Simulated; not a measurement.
## Si: single-point calculation

System: Si (slab, 6 atoms in the cell).
Method: DFT PBE, scalar-relativistic, plane waves, PAW, no spin polarisation.

The structure derives from an entry of the Crystallography Open Database. It belongs to a series of runs on one base structure; here: the substrate alone at its places in the stack. Figures and captions count atoms from 1; the log counts them from 0 in places.

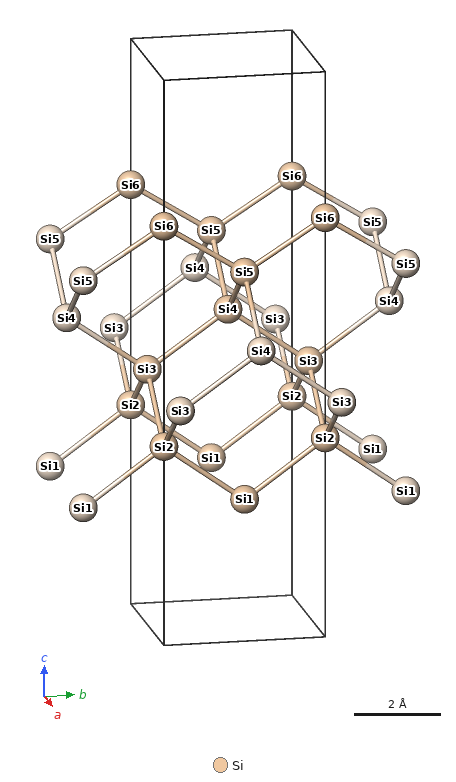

**Figure 1.** The input geometry (ball-and-stick view of the cell of the calculation, with the vacuum cut short, seen slightly off an axis; neighbours outside the cell are drawn fainter; atoms are numbered from 1 in the order of the input). Near neighbours in the crystal (not all of them lie inside the picture): Si has 2 Si at 2.29 to 2.38 Å; Si has 4 Si at 2.29 to 2.39 Å.

### Input
```yaml
crystal:
  lattice:
    - [3.8677060743, 0.0, 0.0]
    - [0.0, 3.8677060743, 0.0]
    - [0.0, 0.0, 30.4953826402]
  atoms:
    - { symbol: Si, position: [0.0, 0.5, 0.2411422929] }
    - { symbol: Si, position: [0.0, 0.0, 0.2866488207] }
    - { symbol: Si, position: [0.5, 0.0, 0.33162915] }
    - { symbol: Si, position: [0.5, 0.5, 0.3760662033] }
    - { symbol: Si, position: [0.0, 0.5, 0.42232679] }
    - { symbol: Si, position: [0.0, 0.0, 0.4622471914] }
basis:
  ecutwfc: 420
kpoints:
  mp_grid: { grid: [7, 7, 1] }
hamiltonian:
  xc: pbe
scf:
  occupations: { method: gaussian, width: 0.05 }
output:
  forces: true
  stress: true
  eigenvalues: true
  write_density: true
  write_potential: true
  elf: true
  volumetric_format: npy
efield:
  axis: 3
  dipole_correction: true
  ramp_width: 0.04
```

Run as:
```bash
dft run input.yaml --threads 4 --pin off --max-ram 10240MiB --backend cpu --events-out ev --progress --plain --runs-dir out
```

### What the program printed
```
Engine: dft, aarch64-unknown-linux-gnu
Pseudopotentials: kind: paw
Pseudopotential: Si, paw, valence charge 4, recommended cutoff 420 eV (normal), Si.paw
Functional definition: PBE
  parameter kappa = 0.804
  parameter beta = 0.06672455060314922
  exchange = pbe_x(kappa = kappa, mu = beta*pi^2/3)
  correlation = pbe_c(beta = beta)
Crystal: 6 atoms, lattice volume = 456.185 Å³
Basis set: ecut = 420 eV, 8997 PW (Γ), exchange–correlation on 54×54×432 points (8 copies of the dense FFT grid, shifted against one another)
Bands: 18, of which v1, the nominal top of the filled ones, is band 12 counted from 1 (11 counted from 0)
Symmetry: 4 space group operations
Space group: Pmm2 (ITA 25), of the structure as read, at distance tolerance 7.7e-5 Å
k-points: 16 of 49
Non-local potential: Si, projectors of the file, l = 0: 2, l = 1: 2, l = 2: 2
PAW form: soft (Blöchl's): semilocal exchange-correlation on the pseudo side does not see the compensation charge
PAW one-centre angular grid: Si, 110 points (default); XC on 64 Gauss nodes
Initial density: superposition of atomic densities (neutral atoms: chi_scale 0, normalization atom), corrected by the library's trained network
Initial wavefunctions: pseudopotential atomic-orbital guess
Functional: x = pbe(κ = 0.804, μ = 0.2195149727645171), c = pbe(β = 0.06672455060314922)
SCF iter   1: F=—  HF=-3810.875602 eV  |F-HF|=—  |Δ(HF+E_count)|=         —  Δρ=1.48e-3  dr2=3.88e-2  ethr=1.77e-3  p=0.012 e·Å  D=4.76e-3 V/Å  ΔV_dip=-0.15 eV  dr2_dipole=6.90e-3  V_vac-E_F(+/−)=5.20/5.35 eV  ⟨swp⟩=10.2  Hψ=2319  notcnv=0
efield: sawtooth ramp at fractional position 0.8317 (placed from the atoms, in the widest stretch of the axis that holds none; the zero of the levels goes with the place), width 0.0400; the density the first Hamiltonian is built on has a dipole p = 0.012 e·Å; the dipole correction subtracts the counter field D = 4.76e-3 V/Å, which shifts the + side's vacuum level by -0.15 eV against the − side's; the planar-averaged density in the ramp window peaks in size at 3.0e-7 e/Å³
preconditioner: auto → LDOS  [metal: Δε(μ)=0.001 eV  Ē_g=6.928 eV  σ=0.050 eV  W_gap=0.01  n_scr=28 (ndim 8)  ℏωp=8.5 eV  f_vac=0.635  D(μ)=5.82/eV (n_scr^D=14)  β→1.0]
SCF iter   2: F=—  HF=-3810.874436 eV  |F-HF|=—  |Δ(HF+E_count)|=   1.17e-3  Δρ=6.33e-4  dr2=7.63e-3  ethr=1.61e-4  p=0.013 e·Å  D=5.35e-3 V/Å  ΔV_dip=-0.16 eV  dr2_dipole=2.29e-5  V_vac-E_F(+/−)=5.26/5.42 eV  ⟨swp⟩=2.8  Hψ=637  notcnv=0  defer=18
SCF iter   3: F=—  HF=-3810.874171 eV  |F-HF|=—  |Δ(HF+E_count)|=   2.65e-4  Δρ=2.84e-4  dr2=2.28e-3  ethr=3.18e-5  p=0.013 e·Å  D=5.32e-3 V/Å  ΔV_dip=-0.16 eV  dr2_dipole=3.26e-5  V_vac-E_F(+/−)=5.25/5.41 eV  ⟨swp⟩=2.5  Hψ=441  notcnv=0  defer=18
SCF iter   4: F=—  HF=-3810.874007 eV  |F-HF|=—  |Δ(HF+E_count)|=   1.65e-4  Δρ=1.43e-4  dr2=7.05e-4  ethr=9.49e-6  p=0.014 e·Å  D=5.45e-3 V/Å  ΔV_dip=-0.17 eV  dr2_dipole=3.24e-7  V_vac-E_F(+/−)=5.25/5.41 eV  ⟨swp⟩=1.1  Hψ=279  notcnv=0  defer=18
SCF iter   5: F=—  HF=-3810.873938 eV  |F-HF|=—  |Δ(HF+E_count)|=   6.90e-5  Δρ=4.45e-5  dr2=7.47e-5  ethr=2.94e-6  p=0.014 e·Å  D=5.56e-3 V/Å  ΔV_dip=-0.17 eV  dr2_dipole=1.21e-6  V_vac-E_F(+/−)=5.24/5.41 eV  ⟨swp⟩=1.9  Hψ=290  notcnv=0  defer=18
SCF iter   6: F=—  HF=-3810.873917 eV  |F-HF|=—  |Δ(HF+E_count)|=   2.08e-5  Δρ=1.15e-5  dr2=2.43e-6  ethr=3.11e-7  p=0.014 e·Å  D=5.57e-3 V/Å  ΔV_dip=-0.17 eV  dr2_dipole=3.78e-9  V_vac-E_F(+/−)=5.24/5.41 eV  ⟨swp⟩=2.2  Hψ=368  notcnv=0  defer=18
SCF iter   7: F=—  HF=-3810.873917 eV  |F-HF|=—  |Δ(HF+E_count)|=   2.66e-7  Δρ=3.68e-6  dr2=4.69e-7  ethr=1.01e-8  p=0.014 e·Å  D=5.58e-3 V/Å  ΔV_dip=-0.17 eV  dr2_dipole=1.01e-7  V_vac-E_F(+/−)=5.24/5.41 eV  ⟨swp⟩=2.2  Hψ=464  notcnv=0  defer=18
SCF iter   8: F=—  HF=-3810.873917 eV  |F-HF|=—  |Δ(HF+E_count)|=   9.20e-8  Δρ=1.61e-6  dr2=1.11e-7  ethr=4.17e-10  p=0.014 e·Å  D=5.59e-3 V/Å  ΔV_dip=-0.17 eV  dr2_dipole=3.81e-8  V_vac-E_F(+/−)=5.24/5.41 eV  ⟨swp⟩=16.8  Hψ=2578  notcnv=0
SCF iter   9: F=-3810.873917 eV  HF=-3810.873917 eV  |F-HF|=2.17e-9  |Δ(HF+E_count)|=   8.09e-9  Δρ=6.00e-7  dr2=1.07e-8  ethr=4.17e-10  p=0.014 e·Å  D=5.60e-3 V/Å  ΔV_dip=-0.17 eV  dr2_dipole=3.59e-9  V_vac-E_F(+/−)=5.24/5.41 eV  ⟨swp⟩=9.2  Hψ=1859  notcnv=0
SCF 1 converged in 9 iterations: F = -3810.873917 eV  dr2 = 1.07e-8
  greatest PAW one-centre occupation: 0.700 electrons in one spin orbital (limit 2), on the Si atom at site 0 (counted from 0), in its partial waves of l = 0
```

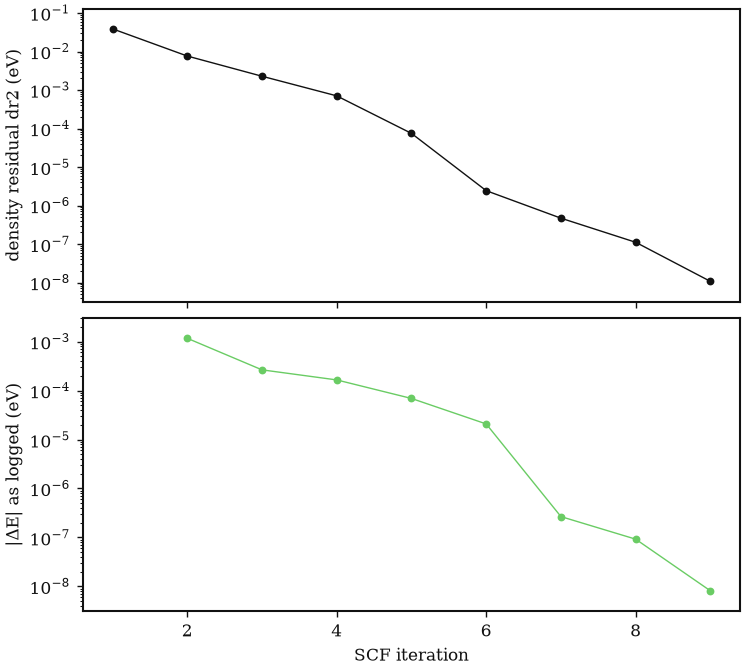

**Figure 2.** Convergence of the self-consistent field: density residual dr2 and size of the energy change against the SCF iteration. The residual falls at every step.

```
WARN: The input density's exchange-correlation potential varies sharply where the density is thin. Do not read a vacuum level from v_tot or v_xc, or from such a field of the output density. On a cell that repeats whose density bears no net charge and no dipole along the vacuum's axis use v_es (v_loc + v_h of the components); under efield.dipole_correction with no amplitude use v_es + v_field, which holds any external_charges[].barrier, or the levels of the report's work_function block, which leave it out; under a non-zero efield.amplitude the vacuum is tilted and has no level; on a cell that repeats and bears such a dipole with no correction it is tilted too, and efield.dipole_correction with no amplitude gives each side of its ramp a level where efield: is served; in a cell that repeats whose density bears a net charge (total_charge, or a fill off its count) it is curved and has none; of a slab under crystal.periodic whose density bears no net charge use v_es, which has a level on each side, short of where the two are joined; of another it falls or rises all the way out and has none; of a slab beside external_charges read slab_vacuum_level instead, which it has where they leave it neutral. The grid or the basis barely resolves most such structure, and the values can differ between equally converged runs; as a rule a tighter scf.convergence.dr2_threshold does not remove it. Where the density itself ripples (under the LDA too) a higher basis.ecutwfc lessens it. The files hold the spikes' plane waves up to the density's cutoff. Files: v_tot and the like, and their columns of v_z.tsv (output.write_potential); v_xc and the like, and their columns of v_comp_z.tsv (output.write_potential_components); where files of the output density stand in their place, no point of their own thin density is over the threshold below, and this is of outcome.potential() and, of a run that writes arrays (npy), the arrays of these names. Measured: with its Gaussian average of σ = 0.25 Å subtracted twice, the exchange-correlation potential is over 0.1 eV at 2 of the grid points where the equally averaged density (valence and model cores) is under 1e-3 e/Å³, and 0.143 eV at the most among them, at an averaged density of 1.8e-7 e/Å³. See output.write_potential in the manual, Limitations
SCF converged after 9 iterations
Free energy (F): -3810.873917 eV
Harris-Foulkes:  -3810.873917 eV  (|F-HF|=2.17e-9)
Internal energy: -3810.866030 eV  (E = F + TS)
E sigma→0 (E₀):  -3810.869973 eV
Entropy (-TS):   -0.007887 eV (-1.315 meV/atom)
Fermi energy:    -2.289170 eV
Dipole field:    D = 0.005650 V/Å  (p = 0.014243 e·Å, saw-weighted, corrected)
Work function:   Φ+ = 5.2369 eV   Φ− = 5.4092 eV
Levels:          The Fermi level and band energies are counted from a zero that moves with the ramp; work functions are not
--- Per-component energies (eV) ---
  E_band       = -163.131748
  E_kinetic    = 232.385656
  E_local      = -9599.516329  (includes V_loc(G=0)·N_el)
  E_nonlocal   = 156.212444
  E_hartree    = 4667.171177
  E_xc         = -326.054051
  E_vxc        = -273.298386  (∫ρ·V_xc dr)
  E_paw        = -3075.015816  (= ΣΔE_a)
  E_vpaw       = -13.248800  (= ΣTr[D̂ρ^β])
  E_aug_tail   = 0.000041  (compensation charges beyond the density's cutoff)
  E_efield     = 0.000040  (sawtooth field / dipole correction)
  E_vefield    = -0.006737  (∫n·V_field dr)
  E_ewald      = 4133.950808
  E_smearing   = -0.007887  (= −TS)
  E_closure    = -0.000000  (closes the sum)
  Σ components = -3810.873917   (vs F -3810.873917, Δ=0.00e0)
--- Forces (eV/Å), atoms counted from 1 ---
  atom   1  Si     0.00000000     0.00000000     0.15491315
  atom   2  Si     0.00000000     0.00000000    -0.19480188
  atom   3  Si     0.00000000     0.00000000     0.08118288
  atom   4  Si     0.00000000     0.00000000     0.02583856
  atom   5  Si     0.00000000     0.00000000    -0.92882521
  atom   6  Si     0.00000000     0.00000000     0.86169442
  max |Σ_I F_I| component: 1.92e-6 eV/Å
--- Stress (GPa, compression-positive) ---
       -1.121235       0.000000       0.000000
        0.000000       0.138697       0.000000
        0.000000       0.000000       0.259210
  P = ⅓ Tr σ = -0.2411 GPa (-2.411 kbar)
--- Band table (eV; the first three rows and the last of 16) ---
  k-point 0: bands = ["-13.6450", "-12.5141", "-10.7175", "-8.3459", "-5.7295", "-4.7748", "-4.5892", "-3.8813", "-3.4989", "-3.0949", "-2.7117", "-1.8839", "-1.1710", "-1.0315", "-0.7325", "-0.1537", "0.2382", "0.3750"]
  k-point 1: bands = ["-13.4733", "-12.3559", "-10.5360", "-8.5046", "-6.2631", "-5.4294", "-4.4594", "-4.4589", "-4.0487", "-3.4135", "-2.5613", "-2.0404", "-0.7848", "-0.5845", "-0.0393", "0.2927", "0.5055", "0.8989"]
  k-point 2: bands = ["-12.9744", "-11.9333", "-10.0187", "-9.1748", "-7.6146", "-6.0795", "-5.7753", "-4.0948", "-4.0861", "-3.2375", "-3.0106", "-2.3469", "-0.3387", "-0.2244", "0.0870", "0.2533", "1.2734", "1.5275"]
  k-point 15: bands = ["-10.7776", "-10.2669", "-9.7820", "-9.2961", "-8.8275", "-8.4480", "-5.7849", "-5.7105", "-5.1056", "-4.9497", "-3.1625", "-3.0566", "-2.6877", "-2.4822", "-0.0211", "0.0700", "0.8187", "0.8797"]
```

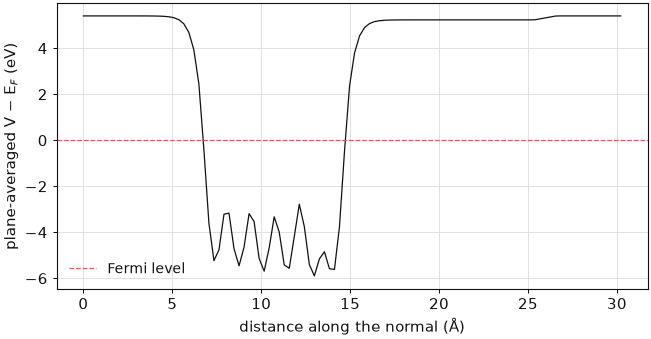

**Figure 3.** Plane average of the electrostatic potential energy of an electron across the cell, from the Fermi level. The vacuum level lies 5.24 eV above the Fermi level on the upper side and 5.41 eV on the lower.

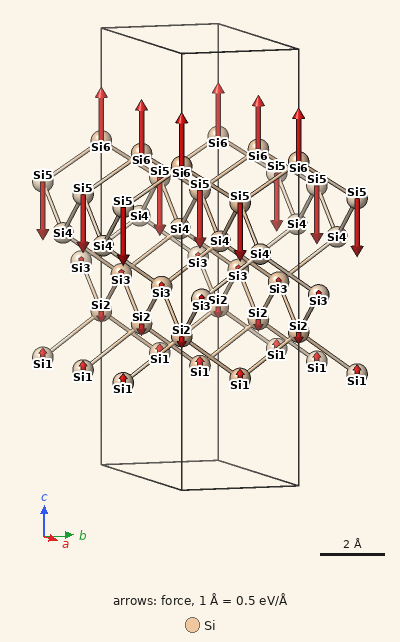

**Figure 4.** Forces on the atoms as red arrows (ball-and-stick view of the 2 × 1 repeat of the cell, with the vacuum cut short, seen slightly off an axis; neighbours outside the cell are drawn fainter; atoms are numbered from 1 in the order of the input); the smallest are left out. The largest act on Si5 (0.93 eV/Å); Si6 (0.86 eV/Å). The geometry is not a stationary point of this energy.

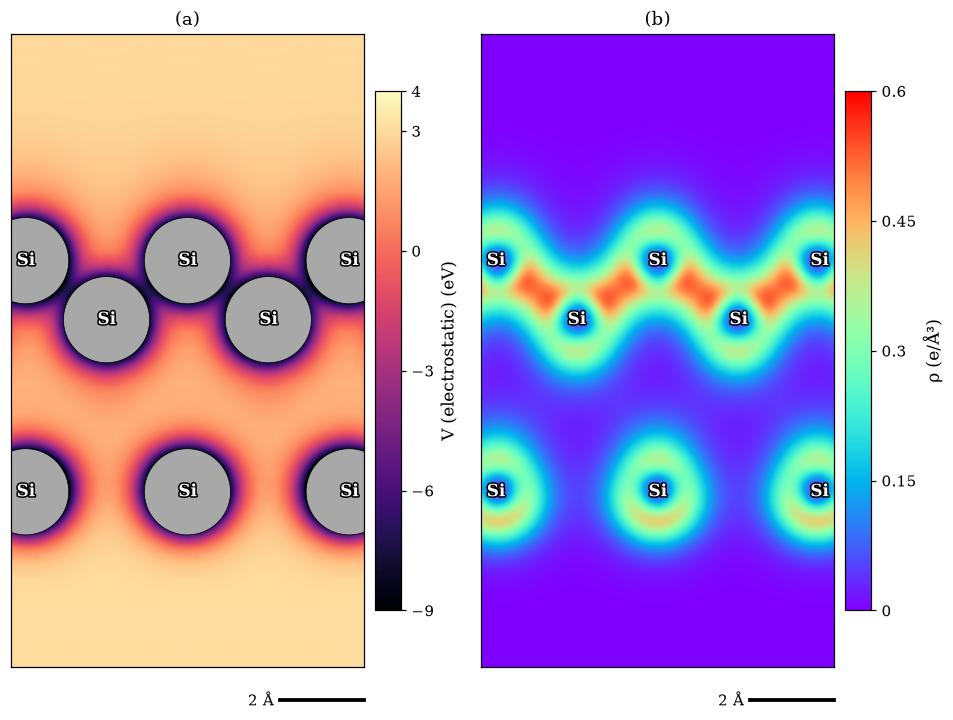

**Figure 5.** (a) electrostatic potential (local pseudopotential plus Hartree) felt by an electron; (b) valence charge density (pseudo) on the (010) plane of the calculation cell, a cut from vacuum to vacuum. Grey discs, where drawn, cover atomic cores. The section cuts through Si sites. The density dies away to nearly zero in the vacuum. In a PAW calculation such maps are meaningful between the atoms, not at the nuclei.

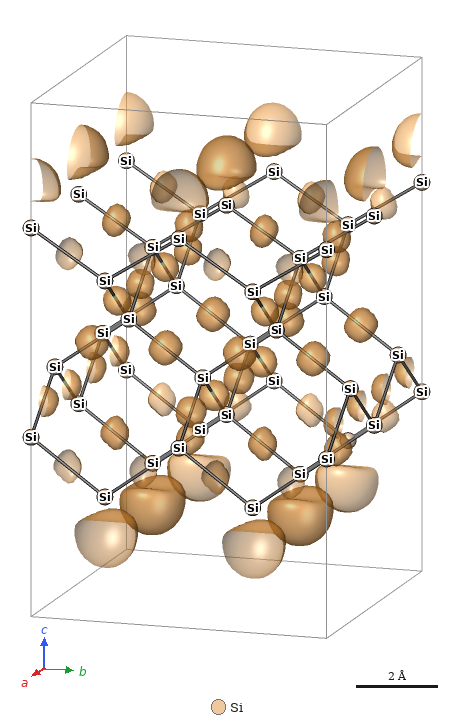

**Figure 6.** Isosurface of the electron localisation function at 0.9 (orange), seen slightly off an axis. Only the valence region is drawn (cores and ρ < 0.01 e/Å³ removed). Sticks mark near contacts. Counts are for one cell; the picture repeats the cell along the surface.  Values along the shortest contacts: Si–Si (2.36 Å): the ELF peaks at about 0.95 between the atoms (a covalent bond).

### Results in brief

```csv
quantity,value
outcome,converged
electrons treated,24
free energy,−3810.8739 eV
"work function, top face",5.24 eV
"work function, bottom face",5.41 eV
Fermi energy,−2.289 eV
gap on the k-point mesh,none (metallic)
work function (upper face),5.24 eV
largest force (length of the vector),0.929 eV/Å
hardware,"4 threads of Arm Neoverse V2, 24 GiB of memory available, shared host"
wall time,4.6 s (CPU time 17 s)
peak memory,0.66 GiB
```

Warnings of the run: the exchange-correlation potential is rough where the density is thin.
